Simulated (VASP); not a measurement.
**Bi2Te3 (Tellurobismuthite): cell size against the level of theory**

Which functional gives the lattice of Bi2Te3 (Tellurobismuthite) as experiment finds it, and is a dearer one worth its cost? The levels: PBE, LDA, r2SCAN and PBE + D3(BJ). LASPH is on for some levels and off for others; the table marks which. The start is a cell from a database of measured crystal structures.

Method: PBE; plane waves and PAW (Bi_d, Te), in the first sound run; inputs show where later runs differ, in VASP 6.6.1.

**Measured values to reproduce.**

“Unexplored photoluminescence from bulk and mechanically exfoliated few layers of Bi2Te3” (2018, pmc:6004008) reports for Bi2Te3, rhombohedral tetradymite-type layered structure, by powder XRD, Rietveld refinement (powder from self-flux grown single crystal, 300 K): lattice constant a (a, hexagonal setting) 4.3866 ± 0.0002 Å [measurement temperature not stated; room temperature presumed]; lattice constant c (c, hexagonal setting) 30.4978 ± 0.0013 Å [measurement temperature not stated; room temperature presumed].

This is a report of a sequence of runs, with most program output left out.

The database entry behind the starting cell differs from later determinations by our own check (a about 0.25 % long), so it need not match the best structure at ambient conditions.

**1. The structure**

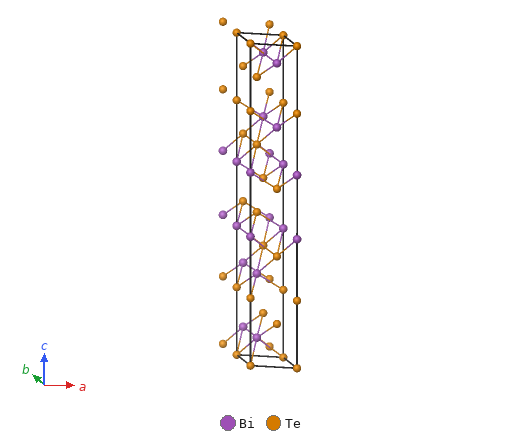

Start, viewed slightly off an axis; bismuth purple, tellurium orange. 1×2×1 cells are drawn. This picture shows the conventional cell, with its axes. Bonds to atoms that aren't drawn are left out. Some periodic images of atoms are drawn too.

As a file:

```cif
data_structure
_symmetry_space_group_name_H-M 'R-3m:H'
_symmetry_Int_Tables_number 166
_cell_length_a 4.3950
_cell_length_b 4.3950
_cell_length_c 30.4400
_cell_angle_alpha 90.000
_cell_angle_beta 90.000
_cell_angle_gamma 120.000
_cell_volume 509.21
loop_
_atom_site_label
_atom_site_type_symbol
_atom_site_symmetry_multiplicity
_atom_site_Wyckoff_symbol
_atom_site_fract_x
_atom_site_fract_y
_atom_site_fract_z
_atom_site_occupancy
Bi1 Bi 6 c 0.66667 0.33333 0.73379 1
Te1 Te 3 a 0.00000 0.00000 0.00000 1
Te2 Te 6 c 0.00000 0.00000 0.79030 1
```

**2. Relaxation with PBE**

The start need not lie at this functional's minimum. ISIF = 3 frees volume, shape and positions, and EDIFFG sets the threshold on forces and stress at which the search stops. PBE, the usual starting point, adds the gradient of the density.

Input file INCAR:

```
SYSTEM = Bi2Te3
PREC = Accurate
ENCUT = 520
EDIFF = 1E-06
NELM = 100
ISMEAR = -1
SIGMA = 0.05
LREAL = .FALSE.
ALGO = Normal
GGA = PE
NBANDS = 30
LORBIT = 11
LWAVE = .FALSE.
LCHARG = .FALSE.
KPAR = 2
IBRION = 2
NSW = 60
ISIF = 3
EDIFFG = -0.01
```

Input file POSCAR:

```
Bi2Te3
1.0
   -2.1975000000      3.8061816496      0.0000000000
    2.1975000000      3.8061816496      0.0000000000
   -2.1975000000     -1.2687272165    -10.1466666667
Bi Te
2 3
Direct
    0.4004600000      0.1990800000      0.7986200000
    0.5995400000      0.8009200000      0.2013800000
    0.0000000000      0.0000000000      0.0000000000
    0.7903000000      0.4194000000      0.6291000000
    0.2097000000      0.5806000000      0.3709000000
```

Input file KPOINTS:

```
Automatic mesh
0
Gamma
6 6 6
0 0 0
```

The projector-augmented-wave data sets are Bi_d and Te (PBE family, release 64).

Command:

```bash
mpirun -np 2 vasp_std
```

Elapsed: 8.6 min, on 2 MPI ranks of Intel Xeon 6975P-C (Granite Rapids), shared host; peak memory 0.8 GiB; 17 min of CPU time.

The gap is read on the k-mesh alone, so it is an upper bound where the band edges lie off the mesh. The bonds form layers, held to each other by dispersion, which PBE lacks, so the spacing between them is unreliable. The run keeps the 12 symmetry operations of its start, so it cannot find a distortion of lower symmetry.

Relaxation path:

```
step  energy less that of the first step (eV)  largest force (eV/Å)  pressure (GPa)  volume (Å³)
   1                                   0.0000                0.1286            1.91       169.74
   2                                  -0.0240                0.3163           -0.98       179.87
   3                                  -0.0367                0.1775            0.03       176.00
   4                                  -0.0367                0.1825           -0.01       176.12
   5                                  -0.0394                0.1471           -0.03       176.51
   6                                  -0.0432                0.1171           -0.06       177.67
   7                                  -0.0460                0.0993            0.05       177.50
   8                                  -0.0505                0.0444            0.38       176.99
   9                                  -0.0520                0.0239            0.29       177.43
  10                                  -0.0541                0.0498            0.08       178.46
  11                                  -0.0538                0.1349           -0.31       180.53
  12                                  -0.0547                0.0878           -0.09       179.38
  13                                  -0.0554                0.0824           -0.09       179.60
  14                                  -0.0570                0.0664           -0.08       180.24
  15                                  -0.0586                0.0382           -0.04       181.51
  16                                  -0.0587                0.0304           -0.02       181.88
  17                                  -0.0589                0.0013            0.05       181.61
  18                                  -0.0589                0.0030            0.05       181.62
  19                                  -0.0589                0.0067           -0.02       181.95
```

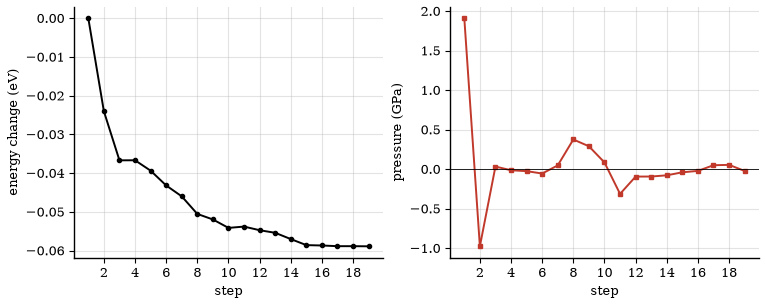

Energy and pressure along the relaxation.

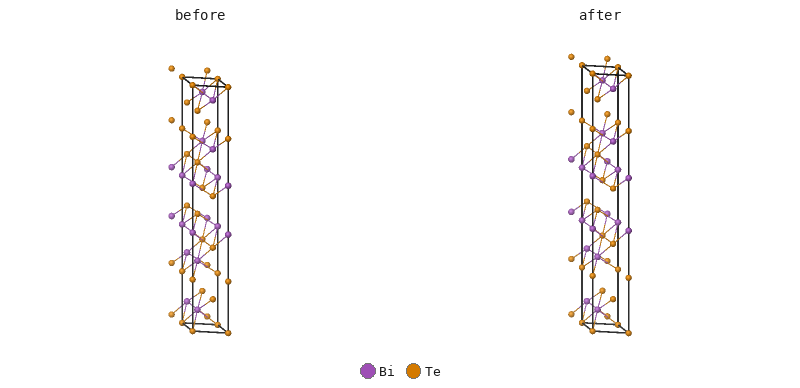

The structure before and after the relaxation, drawn at the same scale. Bonds to atoms that aren't drawn are left out.

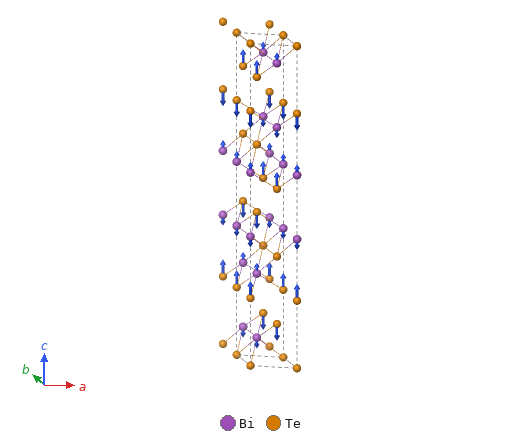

Displacements in the relaxation, exaggerated, measured against the changing cell; the longest in the cell stands for 0.16 Å. Bonds to atoms that aren't drawn are left out. 1×2×1 conventional cells are drawn. Some periodic images of atoms are drawn too.

```
conventional cell, symmetrised  before   after  change
                         a (Å)   4.395   4.447  +1.2 %
                         b (Å)   4.395   4.447  +1.2 %
                         c (Å)  30.440  31.865  +4.7 %
              volume (Å³/atom)   33.95   36.39  +7.2 %
```

The atoms that moved most (Å, as changes of fractional coordinates times the final cell):

```
atom     dx     dy      dz  length
 Te5  0.000  0.000   0.163   0.163
 Te4  0.000  0.000  -0.163   0.163
 Bi1  0.000  0.000  -0.087   0.087
 Bi2  0.000  0.000   0.087   0.087
```

The relaxed structure:

```
Bi Te
1.0
    -2.22374    3.85163    0.00000
     2.22374    3.85163    0.00000
    -2.22374   -1.28388  -10.62175
Bi Te
2 3
Direct
  0.39774 0.20453 0.80679
  0.60226 0.79547 0.19321
  0.00000 0.00000 0.00000
  0.78519 0.42963 0.64444
  0.21481 0.57037 0.35556
```

This step gave:

- electrons: 48
- bands: 30
- irreducible k-points: 32
- symmetry operations: 12
- free energy (TOTEN): -18.40 eV
- Fermi energy: 5.399 eV
- pressure: -0.02269 GPa
- metallic: no
- valence top at k: 0, 0, 0
- conduction bottom at k: 0, 0, 0
- least direct gap at k: 0, 0, 0
- SCF cycles over all ionic steps: 141
- gap on the k-mesh: 0.4792 eV
- least direct gap on the k-mesh: 0.4792 eV

It ends with a largest force of 0.007 eV/Å and a pressure of -0.02 GPa. The volume lies +7.2 % from that of the database's start. The conventional cell has a = 4.447 and c = 31.865 Å.

**3. Relaxation with LDA**

This step: LDA; plane waves and PAW (Bi_d, Te) (VASP 6.6.1).

LDA, the lowest rung, knows the local density alone.

INCAR, as its differences from that of step 2:

```diff
@@ -9,3 +9,3 @@
 ALGO = Normal
-GGA = PE
+GGA = CA
 NBANDS = 30
```

POSCAR is that of step 2.

KPOINTS is that of step 2.

Command:

```bash
mpirun -np 2 vasp_std
```

Wall time 6.6 min (2 MPI ranks); peak memory 0.68 GiB; 12 min of CPU time.

The PAW data sets were made with PBE, though LDA sets exist; this is a small mismatch.

The steps of the relaxation:

```
step  energy less that of the first step (eV)  largest force (eV/Å)  pressure (GPa)  volume (Å³)
   1                                   0.0000                0.0963           -1.51       169.74
   2                                  -0.0141                0.2607            1.09       162.02
   3                                  -0.0235                0.1596            0.01       164.95
   4                                  -0.0266                0.0827           -0.01       164.64
   5                                  -0.0273                0.0815           -0.02       164.12
   6                                  -0.0277                0.0257            0.02       164.31
   7                                  -0.0277                0.0234            0.02       164.32
   8                                  -0.0279                0.0223           -0.03       164.42
   9                                  -0.0280                0.0220           -0.14       164.67
  10                                  -0.0280                0.0198           -0.15       164.65
  11                                  -0.0282                0.0159           -0.13       164.57
  12                                  -0.0283                0.0123           -0.09       164.41
  13                                  -0.0282                0.0203           -0.01       164.09
  14                                  -0.0283                0.0155           -0.06       164.29
  15                                  -0.0284                0.0166           -0.04       164.22
  16                                  -0.0285                0.0191            0.04       163.99
  17                                  -0.0285                0.0142            0.02       164.01
  18                                  -0.0285                0.0113           -0.01       164.06
  19                                  -0.0285                0.0096           -0.02       164.06
```

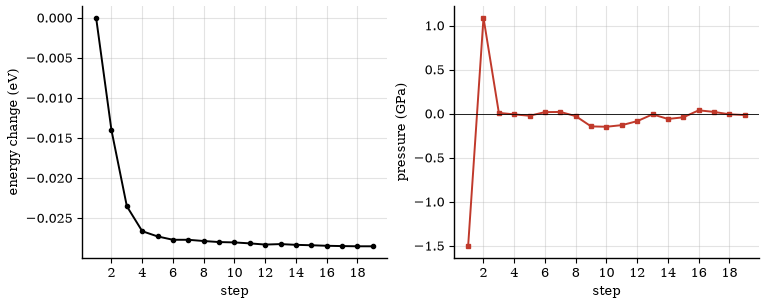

Energy and pressure along the relaxation.

```
conventional cell, symmetrised  before   after  change
                         a (Å)   4.395   4.359  -0.8 %
                         b (Å)   4.395   4.359  -0.8 %
                         c (Å)  30.440  29.916  -1.7 %
              volume (Å³/atom)   33.95   32.81  -3.3 %
```

The atoms that moved most (Å, as changes of fractional coordinates times the final cell):

```
atom     dx     dy      dz  length
 Te4  0.000  0.000   0.025   0.025
 Te5  0.000  0.000  -0.025   0.025
 Bi1  0.000  0.000  -0.009   0.009
 Bi2  0.000  0.000   0.009   0.009
```

The relaxed structure:

```xyz
5
Lattice="-2.1793 3.7746 0.0000 2.1793 3.7746 0.0000 -2.1793 -1.2582 -9.9721" Properties=species:S:1:pos:R:3 pbc="T T T"
Bi   -2.1793    1.2582   -7.9731
Bi    0.0000    5.0328   -1.9990
Te    0.0000    0.0000    0.0000
Te   -2.1793    3.7746   -6.2487
Te    0.0000    2.5164   -3.7234
```

Numbers from this step:

| Property | Result |
| --- | --- |
| free energy (TOTEN) | -21.70 eV |
| energy at zero smearing | -21.69 eV |
| Fermi energy | 6.432 eV |
| pressure | -0.01562 GPa |
| SCF cycles over all ionic steps | 109 |
| gap on the k-mesh | 0.1465 eV |
| least direct gap on the k-mesh | 0.1465 eV |

It ends at 32.81 Å³/atom, -3.3 % from the start, with -0.02 GPa left. The conventional cell has a = 4.359 and c = 29.916 Å.

**4. Relaxation with r2SCAN**

This step: r2SCAN; plane waves and PAW (Bi_d, Te) (VASP 6.6.1).

r2SCAN adds the kinetic-energy density, costs more than a GGA and is run with LASPH.

INCAR, as its differences from that of step 3:

```diff
@@ -9,3 +9,4 @@
 ALGO = Normal
-GGA = CA
+METAGGA = R2SCAN
+LASPH = .TRUE.
 NBANDS = 30
```

POSCAR is that of step 3.

KPOINTS is that of step 3.

Command:

```bash
mpirun -np 2 vasp_std
```

The job ended after 27 min (2 MPI ranks; peak memory 0.85 GiB; 47 min of CPU time).

The bonds form layers, held to each other by dispersion, which r2SCAN holds only at short range, so the spacing between them may come out too wide. The PAW data sets were made with PBE, which is usual practice but a small mismatch for other functionals.

Step by step:

```
step  energy less that of the first step (eV)  largest force (eV/Å)  pressure (GPa)  volume (Å³)
   1                                   0.0000                0.1622            1.32       169.74
   2                                  -0.0161                0.3720           -0.69       176.68
   3                                  -0.0200                0.3084           -0.10       174.49
   4                                  -0.0280                0.2348           -0.08       175.00
   5                                  -0.0387                0.2668            0.04       176.53
   6                                  -0.0463                0.2228           -0.07       177.24
   7                                  -0.0621                0.0912           -0.32       179.36
   8                                  -0.0665                0.1877           -0.68       183.60
   9                                  -0.0687                0.1412           -0.57       182.06
  10                                  -0.0730                0.0783           -0.19       181.25
  11                                  -0.0738                0.0623            0.03       180.77
  12                                  -0.0740                0.0435            0.04       180.85
  13                                  -0.0744                0.0072            0.06       181.09
  14                                  -0.0744                0.0113            0.05       181.12
  15                                  -0.0744                0.0094           -0.03       181.39
```

```
conventional cell, symmetrised  before   after  change
                         a (Å)   4.395   4.418  +0.5 %
                         b (Å)   4.395   4.418  +0.5 %
                         c (Å)  30.440  32.189  +5.7 %
              volume (Å³/atom)   33.95   36.28  +6.9 %
```

The atoms that moved most (Å, as changes of fractional coordinates times the final cell):

```
atom     dx     dy      dz  length
 Te5  0.000  0.000   0.217   0.217
 Te4  0.000  0.000  -0.217   0.217
 Bi2  0.000  0.000   0.109   0.109
 Bi1  0.000  0.000  -0.109   0.109
```

The relaxed structure:

```xyz
5
Lattice="-2.2091 3.8263 0.0000 2.2091 3.8263 0.0000 -2.2091 -1.2754 -10.7298" Properties=species:S:1:pos:R:3 pbc="T T T"
Bi   -2.2091    1.2754   -8.6778
Bi    0.0000    5.1017   -2.0520
Te    0.0000    0.0000    0.0000
Te   -2.2091    3.8263   -6.9668
Te    0.0000    2.5509   -3.7630
```

It ends at 36.28 Å³/atom, +6.9 % from the start, with -0.03 GPa left. The conventional cell has a = 4.418 and c = 32.189 Å.

**5. Relaxation with PBE + D3(BJ)**

This step: PBE with D3(BJ); plane waves and PAW (Bi_d, Te) (VASP 6.6.1).

A dispersion term adds the long-range attraction that semilocal functionals lack. D3 with Becke-Johnson damping keeps a finite attraction at short range.

INCAR, as its differences from that of step 4:

```diff
@@ -9,4 +9,4 @@
 ALGO = Normal
-METAGGA = R2SCAN
-LASPH = .TRUE.
+GGA = PE
+IVDW = 12
 NBANDS = 30
```

POSCAR is that of step 4.

KPOINTS is that of step 4.

Command:

```bash
mpirun -np 2 vasp_std
```

The job ended after 2.8 min (2 MPI ranks; peak memory 0.82 GiB).

Step by step:

```
step  energy less that of the first step (eV)  largest force (eV/Å)  pressure (GPa)  volume (Å³)
   1                                   0.0000                0.1359           -0.30       169.74
   2                                  -0.0030                0.0865            0.10       168.19
   3                                  -0.0031                0.0811            0.17       167.94
   4                                  -0.0041                0.0133            0.02       168.18
   5                                  -0.0041                0.0081           -0.01       168.18
```

```
conventional cell, symmetrised  before   after  change
                         a (Å)   4.395   4.383  -0.3 %
                         b (Å)   4.395   4.383  -0.3 %
                         c (Å)  30.440  30.325  -0.4 %
              volume (Å³/atom)   33.95   33.64  -0.9 %
```

The atoms that moved most (Å, as changes of fractional coordinates times the final cell):

```
atom     dx     dy      dz  length
 Bi1  0.000  0.000  -0.014   0.014
 Bi2  0.000  0.000   0.014   0.014
 Te4  0.000  0.000   0.010   0.010
 Te5  0.000  0.000  -0.010   0.010
```

The relaxed structure:

```xyz
5
Lattice="-2.1915 3.7959 0.0000 2.1915 3.7959 0.0000 -2.1915 -1.2653 -10.1082" Properties=species:S:1:pos:R:3 pbc="T T T"
Bi   -2.1915    1.2653   -8.0867
Bi    0.0000    5.0612   -2.0215
Te    0.0000    0.0000    0.0000
Te   -2.1915    3.7959   -6.3494
Te    0.0000    2.5306   -3.7588
```

It ends at 33.64 Å³/atom, -0.9 % from the start, with -0.01 GPa left. The conventional cell has a = 4.383 and c = 30.325 Å. Against plain PBE, the dispersion term moves a by -1.4 % and c by -4.8 %.

**6. The cells as a table**

This step: relaxed cells at several levels; plane waves and PAW (VASP 6.6.1).

No new run; the numbers come from the runs before.

Lengths are those of the conventional cell; cost is the wall time of each run, as given at its step, times its ranks, without the set-up around it; LASPH differs between rows, which moves results and costs too. Results by level, by row:

```
       level  volume (Å³/atom)  change from the start (%)  a (Å)  c (Å)  cost (core minutes)  LASPH
         PBE             36.39                        7.2  4.447  31.86                 17.2    off
         LDA             32.81                       -3.3  4.359  29.92                 13.1    off
      r2SCAN             36.28                        6.9  4.418  32.19                 53.1     on
PBE + D3(BJ)             33.64                       -0.9  4.383  30.32                 5.57    off
```

**7. Summary of results**

```
volume, PBE          : 36.39 Å³/atom
volume, LDA          : 32.81 Å³/atom
volume, r2SCAN       : 36.28 Å³/atom
volume, PBE + D3(BJ) : 33.64 Å³/atom
```

**Reading.** For Bi2Te3 (Tellurobismuthite) the levels give volumes between 32.81 Å³/atom (LDA) and 36.39 Å³/atom (PBE), a spread of 10.9 %, while the cost of the finished runs spans a factor of 9.5. Within 1 % of experiment on every length: PBE + D3(BJ). The nearest, PBE + D3(BJ), is among the cheap ones. Thermal and zero-point expansion, often some tenths of a per cent in length, bear on this order: with the measured lengths lowered by an assumed 0.4 % the nearest is still PBE + D3(BJ). The costs hold the number of ionic steps as well as the price of the functional. Adding D3(BJ) to PBE changes the volume by -7.6 % (a by -1.4 % and c by -4.8 %). Within 0.02 Å all end in space group R-3m; the runs can't lower the symmetry of the start. Spin-orbit coupling is left out. LASPH is on for some levels and off for others, so differences between them are not the functional's alone. Each is a single relaxation on the plane waves of the start cell, so larger changes of volume carry a basis-set error that was not tested here.

Comparison with the measured values:

```
              quantity  measured              PBE              LDA           r2SCAN     PBE + D3(BJ)
lattice constant a (Å)    4.3866   4.447 (+1.4 %)   4.359 (-0.6 %)   4.418 (+0.7 %)   4.383 (-0.1 %)
lattice constant c (Å)   30.4978  31.865 (+4.5 %)  29.916 (-1.9 %)  32.189 (+5.5 %)  30.325 (-0.6 %)
```

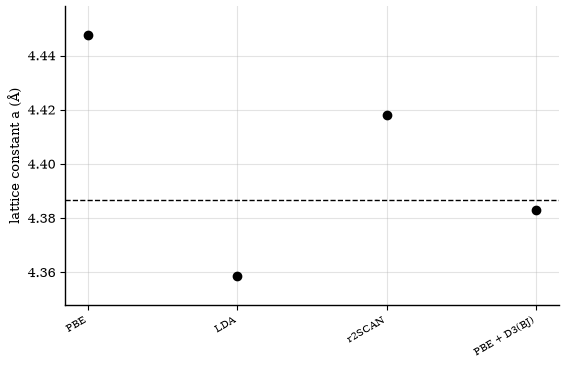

The lattice constant a by level; the dashed line is the measured value.

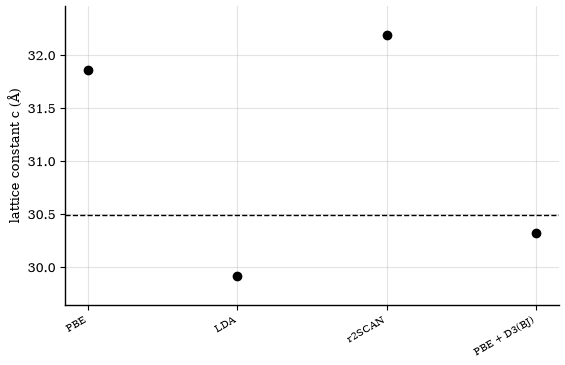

The lattice constant c by level; the dashed line is the measured value.

Measured values from pmc:6004008 (2018).

How well it matches: For the lattice constant a, of the levels listed nearest comes PBE + D3(BJ) (-0.1 %, good agreement) and farthest PBE (+1.4 %, fair agreement). For the lattice constant c, of the levels listed nearest comes PBE + D3(BJ) (-0.6 %, good agreement) and farthest r2SCAN (+5.5 %, a clear miss). The grades are ours: good and fair within 0.7 and 1.5 % for the lattice constant a and 0.8 and 2 % for the lattice constant c. Zero-point motion and thermal expansion (measured at up to 300 K) are not in the computed lattice constants.

[Lines on the potential files, build, host, timing and source positions are cut from VASP's logs without a mark.]

[Logs are printed without paths, hosts, clocks, repeated set-up lines and the standing remarks that a program may print on its own settings, such as how far it seeks lower states.]

[Hosts, paths, dates, database ids (printed as entryN), source tags and the programs' standing remarks are cut or masked in the printed files.]

[A measured line is paired with the nearest computed mode of its activity, which favours agreement.]

[In band tables of VASP the shares of atoms and orbitals are scaled to a sum of 1 inside the atoms' spheres.]
